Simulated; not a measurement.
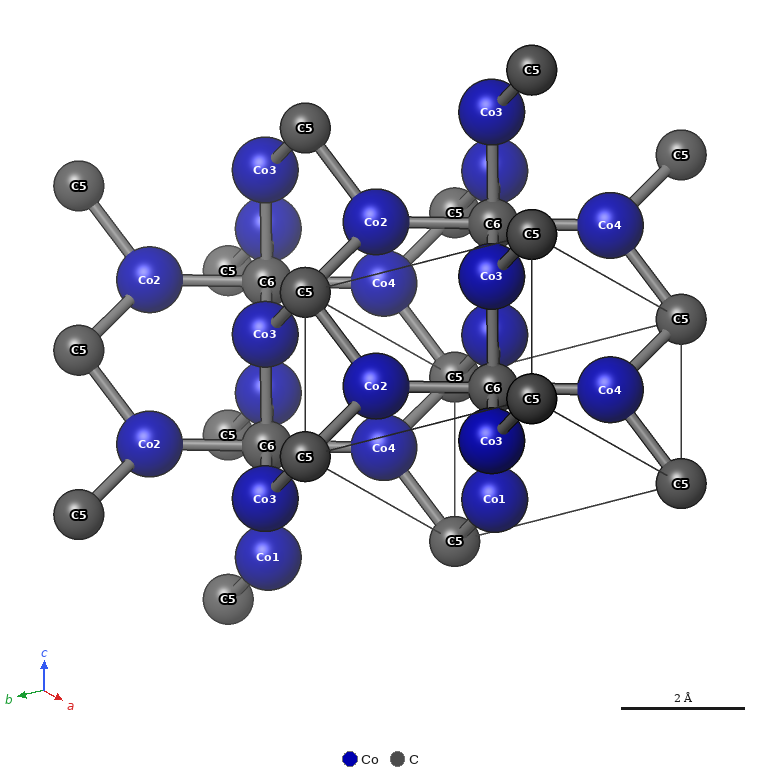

The starting structure (ball-and-stick view of the cell of the calculation, repeated 1 × 2 × 2, seen at an oblique angle; atoms are numbered from 1 in the order of the input). Near neighbours in the crystal (not all of them lie inside the picture): Co has 3 C at 1.91 to 1.92 Å; C has 6 Co at 1.91 to 1.92 Å.

**Run report: Co₂C, geometry relaxation (part 1 of 3)**

Co₂C (Pnnm, 6 atoms in the cell), computed with DFT r2SCAN, scalar-relativistic, plane waves, PAW, spin-polarised.

The structure derives from an entry of the Crystallography Open Database. It belongs to a series of runs on one base structure; here: structure reported for this formula (Pnnm, No. 58). Figures and captions count atoms from 1; the log counts them from 0 in places.

Input file:
```yaml
crystal:
  lattice:
    - [4.3707, 0.0, 0.0]
    - [0.0, 4.4465, 0.0]
    - [0.0, 0.0, 2.8969]
  atoms:
    - { symbol: Co, position: [0.742, 0.653, 0.0], spin: 0.68 }
    - { symbol: Co, position: [0.242, 0.847, 0.5], spin: 0.68 }
    - { symbol: Co, position: [0.258, 0.347, 0.0], spin: 0.68 }
    - { symbol: Co, position: [0.758, 0.153, 0.5], spin: 0.68 }
    - { symbol: C, position: [0.0, 0.0, 0.0] }
    - { symbol: C, position: [0.5, 0.5, 0.5] }
basis:
  ecutwfc: 500
kpoints:
  mp_grid: { grid: [4, 4, 6] }
hamiltonian:
  xc: r2scan
scf:
  occupations: { method: gaussian, width: 0.1 }
  lower_state_search: "off"
output:
  forces: true
  stress: true
  eigenvalues: true
  populations: true
magnetization:
  spin_polarized: true
relax:
  adjacent_minimum: "off"
  f_tol: 0.04
  max_steps: 70
  cell: { stress_tol: 0.4 }
```

Run on 4 threads of Intel Xeon @ 2.90GHz (Ice Lake), 192 GiB of memory available, shared host.

Launch command:
```bash
dft run input.yaml --threads 4 --pin off --max-ram 10240MiB --backend cpu --events-out ev --progress --plain --runs-dir out
```

Output:
```
Engine: dft, x86_64-unknown-linux-gnu
Pseudopotentials: kind: paw
Pseudopotential: Co, paw, valence charge 17, recommended cutoff 500 eV (meta_gga), Co.paw
Pseudopotential: C, paw, valence charge 4, recommended cutoff 500 eV (meta_gga), C.paw
Functional definition: r2SCAN
  parameter k0 = 0.174
  parameter k1 = 0.065
  parameter a1 = 4.9479
  exchange = r2scan_x(k0 = k0, k1 = k1, a1 = a1)
  correlation = r2scan_c
Crystal: 6 atoms, lattice volume = 56.299 Å³
Basis set: ecut = 500 eV, 1437 PW (Γ), exchange–correlation on 128×144×96 points (64 copies of the dense FFT grid, shifted against one another)
Bands: 48, of which v1, the nominal top of the filled ones, is band 38 counted from 1 (37 counted from 0)
Symmetry: 8 space group operations
Space group: Pnnm (ITA 58), of the structure as read, at distance tolerance 3.8e-5 Å
Magnetic group: BNS 58.393 (UNI 491), of the structure as read, at distance tolerance 3.8e-5 Å
k-points: 36 of 96
Non-local potential: Co, projectors of the file, l = 0: 3, l = 1: 2, l = 2: 3, l = 3: 1
Non-local potential: C, projectors of the file, l = 0: 2, l = 1: 2, l = 2: 1
PAW form: soft (Blöchl's): semilocal exchange-correlation on the pseudo side does not see the compensation charge
PAW frozen core: Co, regenerated for the run's functional (the file was generated under x = pbe(κ = 0.804, μ = 0.2195149727645171), c = pbe(β = 0.06672455060314922))
PAW frozen core: C, regenerated for the run's functional (the file was generated under x = pbe(κ = 0.804, μ = 0.2195149727645171), c = pbe(β = 0.06672455060314922))
PAW one-centre angular grid: Co, 590 points (default); XC on 160 Gauss nodes
PAW one-centre angular grid: C, 302 points (default); XC on 239 of its mesh's 2573 points in the sphere
Initial density: superposition of atomic densities (chi_scale 0.1, normalization cell, long waves kept (reshape's long-wave potential 0.00 eV rms))
Starting moments: Σ|m| = 2.72 μB on 4 of 6 sites
Initial wavefunctions: pseudopotential atomic-orbital guess
Functional: x = r2scan, c = r2scan; τ floored in thin density (d = 2e-4 eV/Å³)
iter 1 solved again at ethr=2.89e-3 eV; its pass at ethr=3.10e-3 eV (dr2=2.20e0 eV) is discarded
SCF iter   1: F=-21026.925383 eV  HF=-21027.782700 eV  |F-HF|=8.57e-1  |Δ(HF+E_count)|=         —  Δρ=4.13e-2 (↑3.89e-2 ↓4.13e-2)  dr2=2.20e0  dr2_τ=1.25e-1  dr2_m=7.15e-2  M=1.956 μB ∫|m|=2.280 μB  β_m=0.30  ethr=2.89e-3  ⟨swp⟩=1.0  Hψ=15385  notcnv=0
preconditioner: auto → Kerker (q_TF=auto, 2.868 Å⁻¹)  [metal: Δε(μ)=0.002 eV  Ē_g=8.105 eV  σ=0.100 eV  W_gap=0.01  n_scr=20 (ndim 8)  ℏωp=32.8 eV  f_vac=0.000  D(μ)=7.82/eV (n_scr^D=120)]
spin=Collinear: Kerker preconditioning applied to the charge; magnetization (m = ρ↑ − ρ↓) channel mixes plain (no charge-response kernel on spin).
SCF iter   2: F=-21027.497029 eV  HF=-21027.872236 eV  |F-HF|=3.75e-1  |Δ(HF+E_count)|=   8.95e-2  Δρ=2.49e-2 (↑2.49e-2 ↓2.40e-2)  dr2=1.07e0  dr2_τ=1.75e-2  dr2_m=4.19e-2  M=1.992 μB ∫|m|=2.345 μB  β_m=0.30  ethr=2.89e-3  ⟨swp⟩=2.8  Hψ=5557  notcnv=0  κ⁻¹=1.0e0(r=1)
SCF iter   3: F=-21027.733705 eV  HF=-21027.820426 eV  |F-HF|=8.67e-2  |Δ(HF+E_count)|=   5.18e-2  Δρ=1.48e-2 (↑1.47e-2 ↓1.48e-2)  dr2=4.15e-1  dr2_τ=5.63e-3  dr2_m=2.70e-2  M=2.004 μB ∫|m|=2.391 μB  β_m=0.30  ethr=1.41e-3  ⟨swp⟩=2.0  Hψ=4543  notcnv=0  defer=82  κ⁻¹=2.6e-1(r=2)
SCF iter   4: F=-21027.843957 eV  HF=-21027.802905 eV  |F-HF|=4.11e-2  |Δ(HF+E_count)|=   1.75e-2  Δρ=1.02e-2 (↑6.52e-3 ↓1.02e-2)  dr2=4.85e-2  dr2_τ=2.26e-3  dr2_m=1.87e-2  M=2.022 μB ∫|m|=2.435 μB  β_m=0.30  ethr=5.46e-4  ⟨swp⟩=2.1  Hψ=6101  notcnv=0  defer=222  κ⁻¹=2.8e-3(r=3)
SCF iter   5: F=-21027.862495 eV  HF=-21027.836101 eV  |F-HF|=2.64e-2  |Δ(HF+E_count)|=   3.32e-2  Δρ=5.53e-3 (↑5.34e-3 ↓5.53e-3)  dr2=4.47e-3  dr2_τ=4.90e-4  dr2_m=1.34e-2  M=2.045 μB ∫|m|=2.474 μB  β_m=1.00  ethr=6.39e-5  ⟨swp⟩=2.0  Hψ=5528  notcnv=0  defer=226  κ⁻¹=1.2e-4(r=4)
SCF iter   6: F=-21027.873117 eV  HF=-21027.856104 eV  |F-HF|=1.70e-2  |Δ(HF+E_count)|=   2.00e-2  Δρ=4.83e-3 (↑2.37e-3 ↓4.83e-3)  dr2=5.29e-3  dr2_τ=1.71e-4  dr2_m=4.90e-3  M=2.094 μB ∫|m|=2.573 μB  β_m=1.00  ethr=5.88e-6  ⟨swp⟩=2.0  Hψ=6282  notcnv=0  defer=226  κ⁻¹=7.2e-5(r=5)
SCF iter   7: F=-21027.881004 eV  HF=-21027.864445 eV  |F-HF|=1.66e-2  |Δ(HF+E_count)|=   8.34e-3  Δρ=2.46e-3 (↑1.76e-3 ↓2.46e-3)  dr2=7.37e-4  dr2_τ=4.07e-5  dr2_m=2.08e-3  M=2.140 μB ∫|m|=2.631 μB  β_m=1.00  ethr=5.88e-6  ⟨swp⟩=2.1  Hψ=5392  notcnv=0  defer=224  κ⁻¹=2.9e-5(r=6)
SCF iter   8: F=-21027.885353 eV  HF=-21027.871913 eV  |F-HF|=1.34e-2  |Δ(HF+E_count)|=   7.47e-3  Δρ=1.68e-3 (↑1.37e-3 ↓1.68e-3)  dr2=1.49e-4  dr2_τ=1.56e-5  dr2_m=1.11e-3  M=2.174 μB ∫|m|=2.673 μB  β_m=1.00  ethr=9.70e-7  ⟨swp⟩=2.5  Hψ=5920  notcnv=0  defer=224  κ⁻¹=8.4e-6(r=7)
SCF iter   9: F=-21027.888193 eV  HF=-21027.878204 eV  |F-HF|=9.99e-3  |Δ(HF+E_count)|=   6.29e-3  Δρ=1.45e-3 (↑1.45e-3 ↓9.51e-4)  dr2=2.71e-4  dr2_τ=1.02e-5  dr2_m=6.55e-4  M=2.199 μB ∫|m|=2.704 μB  β_m=1.20  ethr=1.95e-7  ⟨swp⟩=2.3  Hψ=6369  notcnv=0  defer=224
Mixer restart at iter 9: flushing history
spin-set hold released at iteration 9 (site moments contracting): the magnetisation degrees of freedom join the quasi-Newton model from the next iteration; the mixer history was flushed
SCF iter  10: F=-21027.890284 eV  HF=-21027.882536 eV  |F-HF|=7.75e-3  |Δ(HF+E_count)|=   4.33e-3  Δρ=8.17e-4 (↑8.17e-4 ↓7.21e-4)  dr2=8.69e-5  dr2_τ=4.85e-6  dr2_m=2.40e-4  M=2.218 μB ∫|m|=2.730 μB  β_m=1.20  ethr=1.95e-7  ⟨swp⟩=2.3  Hψ=6119  notcnv=0  defer=224  κ⁻¹=1.0e0(r=1)
SCF iter  11: F=-21027.892979 eV  HF=-21027.889515 eV  |F-HF|=3.46e-3  |Δ(HF+E_count)|=   6.98e-3  Δρ=5.78e-4 (↑4.28e-4 ↓5.78e-4)  dr2=4.61e-5  dr2_τ=1.29e-6  dr2_m=6.65e-5  M=2.246 μB ∫|m|=2.771 μB  β_m=1.20  ethr=1.14e-7  ⟨swp⟩=3.0  Hψ=6424  notcnv=0  defer=224  κ⁻¹=1.8e-2(r=2)
SCF iter  12: F=-21027.893746 eV  HF=-21027.891547 eV  |F-HF|=2.20e-3  |Δ(HF+E_count)|=   2.03e-3  Δρ=5.46e-4 (↑3.65e-4 ↓5.46e-4)  dr2=4.57e-5  dr2_τ=1.11e-6  dr2_m=4.72e-5  M=2.257 μB ∫|m|=2.787 μB  β_m=1.20  ethr=6.07e-8  ⟨swp⟩=2.1  Hψ=6090  notcnv=0  defer=224  κ⁻¹=2.7e-3(r=3)
SCF iter  13: F=-21027.893987 eV  HF=-21027.892153 eV  |F-HF|=1.83e-3  |Δ(HF+E_count)|=   6.06e-4  Δρ=5.22e-4 (↑3.43e-4 ↓5.22e-4)  dr2=4.30e-5  dr2_τ=1.01e-6  dr2_m=4.13e-5  M=2.260 μB ∫|m|=2.793 μB  β_m=1.20  ethr=6.01e-8  ⟨swp⟩=2.0  Hψ=4262  notcnv=0  defer=224  κ⁻¹=4.8e-4(r=4)
SCF iter  14: F=-21027.895375 eV  HF=-21027.895318 eV  |F-HF|=5.66e-5  |Δ(HF+E_count)|=   3.17e-3  Δρ=1.45e-4 (↑1.03e-4 ↓1.45e-4)  dr2=7.60e-6  dr2_τ=2.00e-7  dr2_m=1.65e-6  M=2.307 μB ∫|m|=2.863 μB  β_m=1.20  ethr=5.65e-8  ⟨swp⟩=3.0  Hψ=7367  notcnv=0  defer=224  κ⁻¹=3.8e-5(r=5)
SCF iter  15: F=-21027.895377 eV  HF=-21027.895334 eV  |F-HF|=4.29e-5  |Δ(HF+E_count)|=   1.55e-5  Δρ=1.23e-4 (↑8.77e-5 ↓1.23e-4)  dr2=5.53e-6  dr2_τ=1.22e-7  dr2_m=4.92e-7  M=2.302 μB ∫|m|=2.856 μB  β_m=1.20  ethr=1.00e-8  ⟨swp⟩=2.2  Hψ=6204  notcnv=0  defer=224  κ⁻¹=2.5e-5(r=6)
SCF iter  16: F=-21027.895411 eV  HF=-21027.895392 eV  |F-HF|=1.91e-5  |Δ(HF+E_count)|=   5.84e-5  Δρ=9.00e-5 (↑6.59e-5 ↓9.00e-5)  dr2=2.49e-6  dr2_τ=8.39e-8  dr2_m=3.35e-7  M=2.306 μB ∫|m|=2.861 μB  β_m=1.20  ethr=7.27e-9  ⟨swp⟩=2.2  Hψ=6029  notcnv=0  defer=224  κ⁻¹=1.5e-5(r=7)
SCF iter  17: F=-21027.895427 eV  HF=-21027.895417 eV  |F-HF|=1.03e-5  |Δ(HF+E_count)|=   2.47e-5  Δρ=6.93e-5 (↑4.43e-5 ↓6.93e-5)  dr2=1.47e-6  dr2_τ=3.05e-8  dr2_m=1.67e-7  M=2.306 μB ∫|m|=2.861 μB  β_m=1.20  ethr=3.27e-9  ⟨swp⟩=2.2  Hψ=6050  notcnv=0  defer=224  κ⁻¹=1.5e-5(r=8)
SCF iter  18: F=-21027.895439 eV  HF=-21027.895436 eV  |F-HF|=2.89e-6  |Δ(HF+E_count)|=   1.94e-5  Δρ=4.62e-5 (↑3.39e-5 ↓4.62e-5)  dr2=6.16e-7  dr2_τ=1.39e-8  dr2_m=6.81e-8  M=2.309 μB ∫|m|=2.865 μB  β_m=1.20  ethr=1.94e-9  ⟨swp⟩=2.6  Hψ=6156  notcnv=0  defer=224  κ⁻¹=3.9e-5(r=8)
SCF iter  19: F=-21027.895442 eV  HF=-21027.895438 eV  |F-HF|=4.03e-6  |Δ(HF+E_count)|=   1.78e-6  Δρ=2.97e-5 (↑1.89e-5 ↓2.97e-5)  dr2=2.30e-7  dr2_τ=5.43e-9  dr2_m=2.75e-8  M=2.308 μB ∫|m|=2.864 μB  β_m=1.20  ethr=8.11e-10  ⟨swp⟩=2.5  Hψ=6145  notcnv=0  defer=224  κ⁻¹=6.4e-5(r=8)
SCF iter  20: F=-21027.895442 eV  HF=-21027.895436 eV  |F-HF|=5.94e-6  |Δ(HF+E_count)|=   2.04e-6  Δρ=2.89e-5 (↑1.82e-5 ↓2.89e-5)  dr2=1.54e-7  dr2_τ=4.19e-9  dr2_m=1.23e-7  M=2.308 μB ∫|m|=2.863 μB  β_m=1.20  ethr=1.32e-10  ⟨swp⟩=9.9  Hψ=15179  notcnv=0  κ⁻¹=2.1e-4(r=8)
SCF iter  21: F=-21027.895445 eV  HF=-21027.895444 eV  |F-HF|=1.08e-6  |Δ(HF+E_count)|=   7.99e-6  Δρ=1.98e-5 (↑1.28e-5 ↓1.98e-5)  dr2=1.24e-7  dr2_τ=1.96e-9  dr2_m=1.86e-8  M=2.309 μB ∫|m|=2.865 μB  β_m=1.20  ethr=2.03e-10  ⟨swp⟩=3.0  Hψ=6832  notcnv=0  κ⁻¹=9.3e-5(r=8)
SCF iter  22: F=-21027.895445 eV  HF=-21027.895443 eV  |F-HF|=1.71e-6  |Δ(HF+E_count)|=   8.41e-7  Δρ=1.59e-5 (↑1.19e-5 ↓1.59e-5)  dr2=6.87e-8  dr2_τ=1.26e-9  dr2_m=3.82e-8  M=2.309 μB ∫|m|=2.864 μB  β_m=1.20  ethr=1.32e-10  ⟨swp⟩=5.1  Hψ=13231  notcnv=0  κ⁻¹=2.5e-3(r=8)
SCF iter  23: F=-21027.895446 eV  HF=-21027.895446 eV  |F-HF|=4.70e-8  |Δ(HF+E_count)|=   2.80e-6  Δρ=6.78e-6 (↑4.41e-6 ↓6.78e-6)  dr2=2.13e-8  dr2_τ=2.97e-10  dr2_m=1.52e-9  M=2.310 μB ∫|m|=2.866 μB  ethr=9.04e-11  ⟨swp⟩=6.0  Hψ=14520  notcnv=0
SCF 1 converged in 23 iterations: F = -21027.895446 eV  dr2 = 2.13e-8
  greatest PAW one-centre occupation: 1.004 electrons in one spin orbital (limit 2), on the Co atom at site 2 (counted from 0), in its partial waves of l = 1
relax step   1: F+E_penalty+E_count = -21027.89544582 eV  Δ(F+E_penalty+E_count) = +0.000e0 eV  max|allowed force component| = 2.656e-1 eV/Å  Δτ_max = 0.0000 Å  P = -11.727 GPa  Ω = 56.299 Å³  (23 SCF iters, dr2 threshold 1.00e-7 eV, accepted)
Crystal: 6 atoms, lattice volume = 55.075 Å³
Basis set: ecut = 500 eV, 1421 PW (Γ), exchange–correlation on 128×144×96 points (64 copies of the dense FFT grid, shifted against one another)
Initial density: handed on by an earlier stage of this run
Starting moments: Σ|m| = 2.72 μB on 4 of 6 sites; this step starts from the density that it was given
Initial wavefunctions: those handed on with the density
iter 1 solved again at ethr=2.40e-5 eV; its pass at ethr=3.10e-3 eV (dr2=1.82e-2 eV) is discarded
```

Run time: the r2SCAN cell relaxation behind this (6 atoms in its input) took 55 s of wall time on 4 threads of Intel Xeon Platinum 8375C (Ice Lake). The machine was shared, so the time is rough. The program was a development build.
